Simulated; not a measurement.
# BaFeO₃: crystal structure

BaFeO₃, cubic, space group Pm3̄m (No. 221), with a = 3.885 Å. Cell and atoms were relaxed with PBEsol.

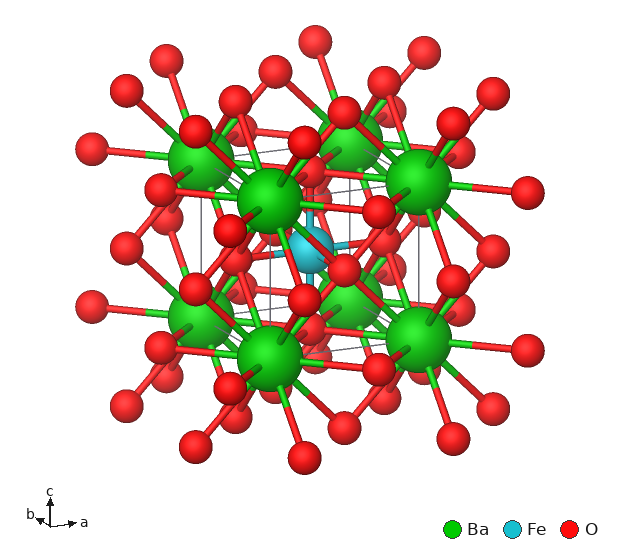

The frame is the conventional cell. Atoms beyond the cell are drawn where they complete the neighbours of those inside.

Around each Ba lie twelve O, at the corners of a regular cuboctahedron, 2.75 Å away. Each Fe has six O neighbours, 1.94 Å away, at the corners of a regular octahedron. The BaO₁₂ cuboctahedra share faces and corners with one another. The FeO₆ octahedra share corners with one another. Each O is bound to four Ba and two Fe. The bonds link all atoms into one three-dimensional net.

The conventional cell holds 1 formula unit in 58.6 Å³, which makes a density of 6.83 g/cm³.

Run time: 15 s on 8 threads of Arm Neoverse V2, shared host (cell relaxation, PBEsol, spin-polarised, BaFeO3, 5 atoms, k-mesh 10×10×10, cutoff 420 eV).
